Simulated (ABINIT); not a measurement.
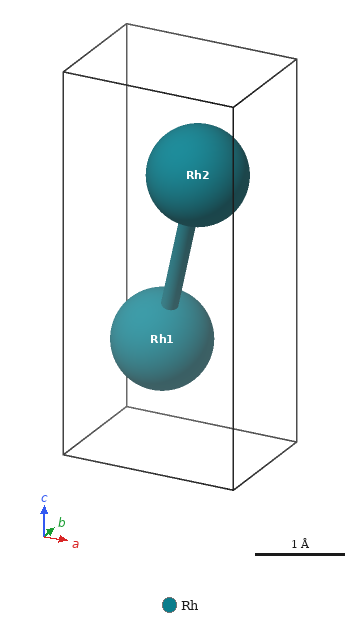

Figure 1. The structure as given in the input (ball-and-stick view of the cell of the calculation, seen slightly off an axis; atoms are numbered from 1 in the order of the input). An atom can appear more than once, as a periodic image. Near neighbours in the periodic cell (some may lie outside the picture): Rh has 12 Rh at 2.72 to 2.73 Å.

# Optical-spectrum calculation of Rh (part 1 of 2)

Rh (P6₃/mmc, 2 atoms in the cell), computed with Kohn-Sham DFT of a periodic cell, LDA, PseudoDojo NC SR LDA v0.4.1 standard, no spin polarisation (ABINIT 10.8.3).

The structure derives from a Materials Project entry.

Input
```
# Datasets
ndtset 3

# Pseudopotentials
pp_dirpath "./"
pseudos "Rh.upf"

# Structure
acell 2.7309790422 2.7309790422 4.428489 Angstrom
rprim
     1.0000000000     0.0000000000     0.0000000000
    -0.5000000000     0.8660254038     0.0000000000
     0.0000000000     0.0000000000     1.0000000000
ntypat 1
znucl 45
natom 2
typat 1 1
xred
            1/3            2/3            1/4
            2/3            1/3            3/4

# Plane-wave basis
ecut 40.0

# k points
ngkpt 18 18 10
nshiftk 1
shiftk 0.0 0.0 0.5
istwfk *1

# Exchange and correlation
ixc 7

# Bands and occupations
occopt 3
tsmear 0.00367493

# SCF cycle
nstep 80

# Output
iomode 3
prteig 0
prtebands 0

# Dataset 1: ground state
nband1 21
tolvrs1 1.0e-12
prtden1 1
prtwf1 0
kptopt1 1

# Dataset 2: empty bands at fixed density
iscf2 -3
getden2 1
nband2 29
nbdbuf2 4
tolwfr2 1.0e-12
nstep2 120
prtden2 0
kptopt2 1

# Dataset 3: wave functions and velocity matrix elements in the full zone
optdriver3 8
wfk_task3 "wfk_optics_fullbz"
getwfk3 2
nband3 25
kptopt3 1
prtevk3 1
inclvkb3 2
```

File optic.abi
```
&FILES
 ddkfile_1 = 'runo_DS3_1_EVK.nc',
 ddkfile_2 = 'runo_DS3_2_EVK.nc',
 ddkfile_3 = 'runo_DS3_3_EVK.nc',
 wfkfile = 'runo_DS3_WFK.nc'
/
&PARAMETERS
 broadening = 0.003675,
 domega = 0.002,
 maxomega = 0.8,
 scissor = 0.000000,
 tolerance = 0.002
/
&COMPUTATIONS
 num_lin_comp = 2,
 lin_comp = 11,33,
 num_nonlin_comp = 0
/
```

Hardware: 4 threads of AMD EPYC (Zen 5), 32 GiB of memory available, shared host.

Launch command:
```bash
mpirun --bind-to none -np 4 abinit run.abi > log 2>&1
optic optic.abi > optic.log 2>&1
```

Output
```
.Version 10.8.3 of ABINIT
 DATASET    1 : space group P6_3/m m c (#194); Bravais hP (primitive hexag.)
================================================================================
 Values of the parameters that define the memory need for DATASET  1.
     intxc =       0    ionmov =       0      iscf =       7    lmnmax =       6
     lnmax =       6     mgfft =      48  mpssoang =       3    mqgrid =    3001
     natom =       2  nloc_mem =       1    nspden =       1   nspinor =       1
    nsppol =       1      nsym =      24    n1xccc =    2501    ntypat =       1
    occopt =       3   xclevel =       1
       mpw =        2382          nfft =       43200          nkpt =         185
================================================================================
================================================================================

 DATASET    2 : space group P6_3/m m c (#194); Bravais hP (primitive hexag.)
================================================================================
 Values of the parameters that define the memory need for DATASET  2.
     intxc =       0    ionmov =       0      iscf =      -3    lmnmax =       6
     lnmax =       6     mgfft =      48  mpssoang =       3    mqgrid =    3001
     natom =       2  nloc_mem =       1    nspden =       1   nspinor =       1
    nsppol =       1      nsym =      24    n1xccc =    2501    ntypat =       1
    occopt =       3   xclevel =       1
       mpw =        2382          nfft =       43200          nkpt =         185
================================================================================
================================================================================

 DATASET    3 : space group P6_3/m m c (#194); Bravais hP (primitive hexag.)
================================================================================
 Values of the parameters that define the memory need for DATASET  3.
     intxc =       0    ionmov =       0      iscf =       7    lmnmax =       6
     lnmax =       6     mgfft =      48  mpssoang =       3    mqgrid =    3001
     natom =       2  nloc_mem =       1    nspden =       1   nspinor =       1
    nsppol =       1      nsym =      24    n1xccc =    2501    ntypat =       1
    occopt =       3   xclevel =       1
       mpw =        2382          nfft =       43200          nkpt =         185
================================================================================
================================================================================

--------------------------------------------------------------------------------
------------- Echo of variables that govern the present computation ------------
--------------------------------------------------------------------------------
 -outvars: echo values of preprocessed input variables --------
            acell      5.1608024454E+00  5.1608024454E+00  8.3686313616E+00 Bohr
              amu      1.02905500E+02
             ecut      4.00000000E+01 Hartree
           getden1          0
           getden2          1
           getden3          0
           getwfk1          0
           getwfk2          0
           getwfk3          2
             iscf1          7
             iscf2         -3
             iscf3          7
              ixc           7
           jdtset        1    2    3
                       outvar_i_n : Printing only first  50 k-points.
         kptrlatt       18    0    0      0   18    0      0    0   10
          kptrlen      8.36863136E+01
            natom           2
            nband1         21
            nband2         29
            nband3         25
           nbdbuf1          0
           nbdbuf2          4
           nbdbuf3          0
           ndtset           3
            ngfft          30      30      48
             nkpt         185
            nstep1         80
            nstep2        120
            nstep3         80
             nsym          24
           ntypat           1
                       prtocc : prtvol=0, do not print more k-points.
                       prtocc : prtvol=0, do not print more k-points.
                       prtocc : prtvol=0, do not print more k-points.
           occopt           3
        optdriver1          0
        optdriver2          0
        optdriver3          8
           prtden1          1
           prtden2          0
           prtden3          1
        prtebands           0
           prteig           0
           prtevk1          0
           prtevk2          0
           prtevk3          1
            prtwf1          0
            prtwf2          1
            prtwf3          1
            rprim      1.0000000000E+00  0.0000000000E+00  0.0000000000E+00
                      -5.0000000000E-01  8.6602540380E-01  0.0000000000E+00
                       0.0000000000E+00  0.0000000000E+00  1.0000000000E+00
           shiftk      0.00000000E+00  0.00000000E+00  5.00000000E-01
          spgroup         194
           tolvrs1     1.00000000E-12
           tolvrs2     0.00000000E+00
           tolvrs3     0.00000000E+00
           tolwfr1     0.00000000E+00
           tolwfr2     1.00000000E-12
           tolwfr3     0.00000000E+00
           tsmear      3.67493000E-03 Hartree
            typat      1  1
         wfk_task1          0
         wfk_task2          0
         wfk_task3          7
                       outvars : Printing only first  50 k-points.
           xangst     -1.1873095548E-16  1.5767314852E+00  1.1071222500E+00
                       1.3654895211E+00  7.8836574260E-01  3.3213667500E+00
            xcart     -2.2436898853E-16  2.9795906811E+00  2.0921578404E+00
                       2.5804012227E+00  1.4897953406E+00  6.2764735212E+00
             xred      3.3333333333E-01  6.6666666667E-01  2.5000000000E-01
                       6.6666666667E-01  3.3333333333E-01  7.5000000000E-01
            znucl       45.00000

================================================================================

 chkinp: Checking input parameters for consistency, jdtset=   1.

 chkinp: Checking input parameters for consistency, jdtset=   2.

 chkinp: Checking input parameters for consistency, jdtset=   3.

================================================================================
== DATASET  1 ==================================================================

--- !DatasetInfo
iteration_state: {dtset: 1, }
dimensions: {natom: 2, nkpt: 185, mband: 21, nsppol: 1, nspinor: 1, nspden: 1, mpw: 2382, }
cutoff_energies: {ecut:  40.0, pawecutdg:  -1.0, }
electrons: {nelect:   3.40000000E+01, charge:   0.00000000E+00, occopt:   3.00000000E+00, tsmear:   3.67493000E-03, }
meta: {optdriver: 0, ionmov: 0, optcell: 0, iscf: 7, paral_kgb: 0, }
...

 Exchange-correlation functional for the present dataset will be:
  LDA: Perdew-Wang 92 LSD fit to Ceperley-Alder data - ixc=7
  J.P.Perdew and Y.Wang, PRB 45, 13244 (1992)

 Real(R)+Recip(G) space primitive vectors, cartesian coordinates (Bohr,Bohr^-1):
 R(1)=  5.1608024  0.0000000  0.0000000  G(1)=  0.1937683  0.1118722  0.0000000
 R(2)= -2.5804012  4.4693860  0.0000000  G(2)=  0.0000000  0.2237444  0.0000000
 R(3)=  0.0000000  0.0000000  8.3686314  G(3)=  0.0000000  0.0000000  0.1194939
 Unit cell volume ucvol=  1.9302766E+02 bohr^3
 Angles (23,13,12)=  9.00000000E+01  9.00000000E+01  1.20000000E+02 degrees

 getcut: wavevector=  0.0000  0.0000  0.0000  ngfft=  30  30  48
         ecut(hartree)=     40.000   => boxcut(ratio)=   2.01461

--- Pseudopotential description ------------------------------------------------
- pspini: atom type   1  psp file is ./Rh.upf
  45.00000  17.00000  180309                  znucl, zion, pspdat
12 -1012 2 -1 1530                            pspcod,pspxc,lmax,lloc,mmax
     nproj     2     2     2

   1.46833474E+03                                ecore*ucvol(ha*bohr**3)
--------------------------------------------------------------------------------

================================================================================

--- !BeginCycle
iteration_state: {dtset: 1, }
solver: {iscf: 7, nstep: 80, nline: 4, wfoptalg: 0, }
tolerances: {tolvrs: 1.00E-12, }
...

     iter   Etot(hartree)      deltaE(h)  residm     vres2
 ETOT  1  -234.40350546720    -2.344E+02 5.929E-01 2.224E+02
 ETOT  2  -234.55219693935    -1.487E-01 4.953E-02 2.514E+02
 ETOT  3  -234.63872101684    -8.652E-02 1.761E-02 1.155E-01
 ETOT  4  -234.63881778025    -9.676E-05 9.880E-03 2.788E-03
 ETOT  5  -234.63881895901    -1.179E-06 3.567E-03 2.072E-05
 ETOT  6  -234.63881897202    -1.301E-08 1.629E-03 1.593E-06
 ETOT  7  -234.63881897276    -7.491E-10 1.125E-03 1.534E-09
 ETOT  8  -234.63881897277    -1.620E-12 9.238E-04 6.305E-11
 ETOT  9  -234.63881897276     2.160E-12 1.000E-03 1.175E-12
 ETOT 10  -234.63881897277    -3.666E-12 1.065E-03 2.862E-16

 At SCF step   10       vres2   =  2.86E-16 < tolvrs=  1.00E-12 =>converged.

 Cartesian components of stress tensor (hartree/bohr^3)
  sigma(1 1)=  6.54640831E-04  sigma(3 2)=  0.00000000E+00
  sigma(2 2)=  6.54640830E-04  sigma(3 1)=  0.00000000E+00
  sigma(3 3)=  7.15591428E-04  sigma(2 1)=  0.00000000E+00

--- !ResultsGS
iteration_state: {dtset: 1, }
comment   : Summary of ground state results
lattice_vectors:
- [  5.1608024,   0.0000000,   0.0000000, ]
- [ -2.5804012,   4.4693860,   0.0000000, ]
- [  0.0000000,   0.0000000,   8.3686314, ]
lattice_lengths: [   5.16080,    5.16080,    8.36863, ]
lattice_angles: [ 90.000,  90.000, 120.000, ] # degrees, (23, 13, 12)
lattice_volume:   1.9302766E+02
convergence: {deltae: -3.666E-12, res2:  2.862E-16, residm:  1.065E-03, diffor: null, }
etotal    :  -2.34638819E+02
entropy   :   0.00000000E+00
fermie    :   5.59169978E-01
cartesian_stress_tensor: # hartree/bohr^3
- [  6.54640831E-04,   0.00000000E+00,   0.00000000E+00, ]
- [  0.00000000E+00,   6.54640830E-04,   0.00000000E+00, ]
- [  0.00000000E+00,   0.00000000E+00,   7.15591428E-04, ]
pressure_GPa:  -1.9858E+01
xred      :
- [  3.3333E-01,   6.6667E-01,   2.5000E-01, Rh]
- [  6.6667E-01,   3.3333E-01,   7.5000E-01, Rh]
cartesian_forces: # hartree/bohr
- [ -1.56524799E-28,   3.01232117E-29,   1.57106714E-31, ]
- [  1.56524799E-28,  -3.01232117E-29,  -1.57106714E-31, ]
force_length_stats: {min:   1.59397131E-28, max:   1.59397131E-28, mean:   1.59397131E-28, }
...
```
